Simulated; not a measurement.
Single-point calculation, with input and output: GaCu3 (charge −0.5)

GaCu3 (Pm-3m, 4 atoms in the cell, total charge −0.5), computed with DFT PBEsol, scalar-relativistic, plane waves, PAW, no spin polarisation.

The structure derives from a Materials Project entry. Figures and captions count atoms from 1; the log counts them from 0 in places.

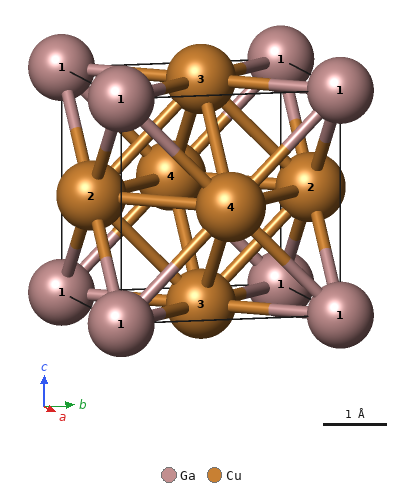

Figure 1. The structure as given in the input (ball-and-stick view of the cell of the calculation, seen slightly off an axis; atoms are numbered from 1 in the order of the input). Near neighbours in the crystal (not all of them lie inside the picture): Ga has 12 Cu at 2.58 Å; Cu has 8 Cu at 2.58 Å and 4 Ga at 2.58 Å.

## Input file
```yaml
crystal:
  lattice:
    - [3.64539486, 0.0, 0.0]
    - [0.0, 3.64539486, 0.0]
    - [0.0, 0.0, 3.64539486]
  atoms:
    - { symbol: Ga, position: [0.0, 0.0, 0.0] }
    - { symbol: Cu, position: [0.5, 0.0, 0.5] }
    - { symbol: Cu, position: [0.5, 0.5, 0.0] }
    - { symbol: Cu, position: [0.0, 0.5, 0.5] }
total_charge: -0.5
basis:
  ecutwfc: 500
  fft_grid_basis: typed
kpoints:
  mp_grid: { grid: [10, 10, 10] }
hamiltonian:
  xc: pbesol
scf:
  occupations: { method: gaussian, width: 0.05 }
output:
  forces: true
  stress: true
  eigenvalues: true
  bader: true
  write_density: true
  volumetric_format: npy
```

Launch command:
```bash
dft run input.yaml --threads 1 --pin off --max-ram 2560MiB --backend cpu --events-out ev --progress --plain --runs-dir out
```

## The program's output
```
Engine: dft, aarch64-unknown-linux-gnu
Pseudopotentials: kind: paw
Pseudopotential: Ga, paw, valence charge 13, recommended cutoff 420 eV (normal), Ga.paw
Pseudopotential: Cu, paw, valence charge 19, recommended cutoff 420 eV (normal), Cu.paw
Functional definition: PBEsol
  exchange = pbesol_x
  correlation = pbesol_c
Crystal: 4 atoms, lattice volume = 48.443 Å³
Basis set: ecut = 500 eV, 1237 PW (Γ), exchange–correlation on 54×54×54 points (8 copies of the dense FFT grid, shifted against one another)
Bands: 43, of which v1, the nominal top of the filled ones, is band 35 counted from 1 (34 counted from 0)
Symmetry: 48 space group operations
Space group: Pm-3m (ITA 221), of the structure as read, at distance tolerance 3.6e-5 Å
k-points: 56 of 1000
Non-local potential: Ga, projectors of the file, l = 0: 2, l = 1: 2, l = 2: 3, l = 3: 1
Non-local potential: Cu, projectors of the file, l = 0: 3, l = 1: 2, l = 2: 3, l = 3: 1
PAW form: soft (Blöchl's): semilocal exchange-correlation on the pseudo side does not see the compensation charge
PAW frozen core: Ga, regenerated for the run's functional, and the local potential with it (the file was generated under x = pbe(κ = 0.804, μ = 0.2195149727645171), c = pbe(β = 0.06672455060314922))
PAW frozen core: Cu, regenerated for the run's functional, and the local potential with it (the file was generated under x = pbe(κ = 0.804, μ = 0.2195149727645171), c = pbe(β = 0.06672455060314922))
PAW one-centre angular grid: Ga, 590 points (default); XC on 64 Gauss nodes
PAW one-centre angular grid: Cu, 590 points (default); XC on 64 Gauss nodes
Initial density: superposition of atomic densities (neutral atoms scaled as one to the charged cell's electrons: chi_scale 0, normalization atom), corrected by the library's trained network
Initial wavefunctions: pseudopotential atomic-orbital guess
Functional: x = pbesol(κ = 0.804, μ = 0.12345679012345678), c = pbesol(β = 0.046)
SCF iter   1: F=—  HF=-23502.949119 eV  |F-HF|=—  |Δ(HF+E_count)|=         —  Δρ=1.53e-1  dr2=6.78e0  ethr=1.77e-3  ⟨swp⟩=6.0  Hψ=8392  notcnv=0  defer=19
preconditioner: auto → Kerker (q_TF=auto, 2.904 Å⁻¹)  [metal: Δε(μ)=0.042 eV  Ē_g=12.305 eV  σ=0.050 eV  W_gap=0.43  n_scr=18 (ndim 8)  ℏωp=36.4 eV  f_vac=0.000  D(μ)=2.49/eV (n_scr^D=26)]
SCF iter   2: F=—  HF=-23501.779209 eV  |F-HF|=—  |Δ(HF+E_count)|=    1.17e0  Δρ=3.36e-2  dr2=4.61e-1  ethr=1.77e-3  ⟨swp⟩=3.0  Hψ=5119  notcnv=0  defer=126
SCF iter   3: F=—  HF=-23501.636151 eV  |F-HF|=—  |Δ(HF+E_count)|=   1.43e-1  Δρ=1.78e-2  dr2=1.47e-1  ethr=6.54e-4  ⟨swp⟩=3.0  Hψ=4001  notcnv=0  defer=124
SCF iter   4: F=—  HF=-23501.625132 eV  |F-HF|=—  |Δ(HF+E_count)|=   1.10e-2  Δρ=3.91e-3  dr2=9.59e-3  ethr=2.09e-4  ⟨swp⟩=2.0  Hψ=3514  notcnv=0  defer=124
SCF iter   5: F=—  HF=-23501.632716 eV  |F-HF|=—  |Δ(HF+E_count)|=   7.58e-3  Δρ=2.12e-3  dr2=1.24e-3  ethr=1.36e-5  ⟨swp⟩=2.0  Hψ=4419  notcnv=0  defer=127
SCF iter   6: F=—  HF=-23501.631045 eV  |F-HF|=—  |Δ(HF+E_count)|=   1.67e-3  Δρ=6.87e-4  dr2=4.42e-4  ethr=1.75e-6  ⟨swp⟩=2.0  Hψ=3853  notcnv=0  defer=127
SCF iter   7: F=—  HF=-23501.630986 eV  |F-HF|=—  |Δ(HF+E_count)|=   5.89e-5  Δρ=4.17e-4  dr2=9.54e-5  ethr=6.27e-7  ⟨swp⟩=2.0  Hψ=3273  notcnv=0  defer=127
SCF iter   8: F=—  HF=-23501.630978 eV  |F-HF|=—  |Δ(HF+E_count)|=   8.67e-6  Δρ=5.82e-5  dr2=1.69e-6  ethr=1.35e-7  ⟨swp⟩=2.1  Hψ=3280  notcnv=0  defer=127
SCF iter   9: F=-23501.630977 eV  HF=-23501.630977 eV  |F-HF|=3.35e-8  |Δ(HF+E_count)|=   2.50e-7  Δρ=1.18e-5  dr2=5.15e-8  ethr=1.42e-10  ⟨swp⟩=8.3  Hψ=12267  notcnv=0
SCF 1 converged in 9 iterations: F = -23501.630977 eV  dr2 = 5.15e-8
  greatest PAW one-centre occupation: 1.000 electrons in one spin orbital (limit 2), on the Cu atom at site 3 (counted from 0), in its partial waves of l = 0
SCF converged after 9 iterations
Free energy (F): -23501.630977 eV
Harris-Foulkes:  -23501.630977 eV  (|F-HF|=3.35e-8)
Internal energy: -23501.628754 eV  (E = F + TS)
E sigma→0 (E₀):  -23501.629866 eV
Entropy (-TS):   -0.002223 eV (-0.556 meV/atom)
Fermi energy:    16.914657 eV
--- Per-component energies (eV) ---
  E_band       = -1057.741845
  E_kinetic    = 1025.965008
  E_local      = -13988.794760  (includes V_loc(G=0)·N_el)
  E_nonlocal   = 1610.798158
  E_hartree    = 6239.754661
  E_xc         = -342.627526
  E_vxc        = -413.531581  (∫ρ·V_xc dr)
  E_paw        = -6835.208152  (= ΣΔE_a)
  E_vpaw       = -1771.667724  (= ΣTr[D̂ρ^β])
  E_aug_tail   = 0.000354  (compensation charges beyond the density's cutoff)
  E_ewald      = -11212.998081
  E_core_change = 1.481584  (= ΣΔE_core)
  E_smearing   = -0.002223  (= −TS)
  E_closure    = 0.000000  (closes the sum)
  E_deformation_potential = -11.408120  (in the stress; not in F)
  Σ components = -23501.630977   (vs F -23501.630977, Δ=0.00e0)
--- Forces (eV/Å), atoms counted from 1 ---
  atom   1  Ga    -0.00000000     0.00000000     0.00000000
  atom   2  Cu     0.00000000    -0.00000000     0.00000000
  atom   3  Cu     0.00000000    -0.00000000     0.00000000
  atom   4  Cu     0.00000000    -0.00000000     0.00000000
  max |Σ_I F_I| component: 1.96e-28 eV/Å
--- Stress (GPa, compression-positive) ---
       -3.724729       0.000000       0.000000
        0.000000      -3.724729       0.000000
        0.000000       0.000000      -3.724729
  P = ⅓ Tr σ = -3.7247 GPa (-37.247 kbar)
--- Band table (eV; the first three rows and the last of 56) ---
  k-point 0: bands = ["-96.1510", "-96.1386", "-96.1386", "-53.7208", "-53.7208", "-53.7208", "-53.7015", "-53.7015", "-53.7015", "-53.5987", "-53.5987", "-53.5987", "1.4288", "1.4288", "1.4829", "1.4829", "1.4829", "5.1150", "11.0089", "11.9926", "11.9926", "12.1268", "12.1268", "12.1268", "13.5559", "13.5559", "13.5559", "14.1337", "14.1337", "14.3711", "14.5984", "14.5984", "14.5984", "15.8626", "15.8626", "15.8626", "20.1423", "21.5817", "21.5817", "26.5454", "26.5454", "26.5454", "28.1101"]
  k-point 1: bands = ["-96.1507", "-96.1389", "-96.1386", "-53.7202", "-53.7202", "-53.7200", "-53.7018", "-53.7018", "-53.7016", "-53.5997", "-53.5992", "-53.5992", "1.4305", "1.4358", "1.4825", "1.4825", "1.4834", "5.2299", "11.0329", "11.9105", "12.0491", "12.1372", "12.1372", "12.1437", "13.4882", "13.4882", "13.5363", "14.0823", "14.1330", "14.3374", "14.4192", "14.4192", "14.5985", "15.2508", "16.2142", "16.2142", "20.4212", "21.6173", "22.2716", "26.0812", "26.1623", "26.1623", "27.5679"]
  k-point 2: bands = ["-96.1500", "-96.1397", "-96.1386", "-53.7183", "-53.7183", "-53.7177", "-53.7025", "-53.7025", "-53.7017", "-53.6022", "-53.6003", "-53.6003", "1.4349", "1.4540", "1.4817", "1.4817", "1.4848", "5.5718", "10.9891", "11.6705", "12.1630", "12.1630", "12.1907", "12.2094", "13.3279", "13.3279", "13.4825", "13.8833", "14.1240", "14.1356", "14.1356", "14.2448", "14.3203", "14.5987", "16.9850", "16.9850", "20.6687", "21.7274", "24.1177", "24.9086", "24.9086", "25.1582", "26.4387"]
  k-point 55: bands = ["-96.1427", "-96.1427", "-96.1427", "-53.7349", "-53.7349", "-53.7349", "-53.6782", "-53.6782", "-53.6782", "-53.6655", "-53.5810", "-53.5810", "1.4322", "1.4322", "1.4322", "1.5444", "1.5444", "9.2029", "11.5849", "11.5849", "11.5849", "12.9779", "12.9779", "12.9779", "13.2245", "13.2245", "13.2245", "13.6432", "13.6432", "13.6432", "13.7587", "13.7587", "14.4296", "14.4296", "14.4296", "14.8434", "16.5929", "18.6319", "18.6319", "18.6319", "33.8516", "33.8516", "33.8516"]
--- Bader charges: 4 sites ---
  site symbol  charge [e]  shift [e]
     0     Ga      0.1267     0.0004
     1     Cu     -0.2089     0.0001
     2     Cu     -0.2089     0.0001
     3     Cu     -0.2089     0.0001
  estimated error of the sums over rays = 3.5e-4 e
```

## Key numbers

| quantity | value |
| --- | --- |
| outcome | converged |
| space group (tolerance 0.01 Å) | Pm-3m (221) |
| electrons treated | 70.500 |
| free energy | −23501.6310 eV |
| Fermi energy | 16.915 eV |
| gap on the k-point mesh | none (metallic) |
| pressure | −3.72 GPa |
| largest force (length of the vector) | under 0.001 eV/Å |
| hardware | 1 thread of Arm Neoverse N1, 98 GiB of memory available, shared host |
| wall time | 51 s |
| peak memory | 0.39 GiB |
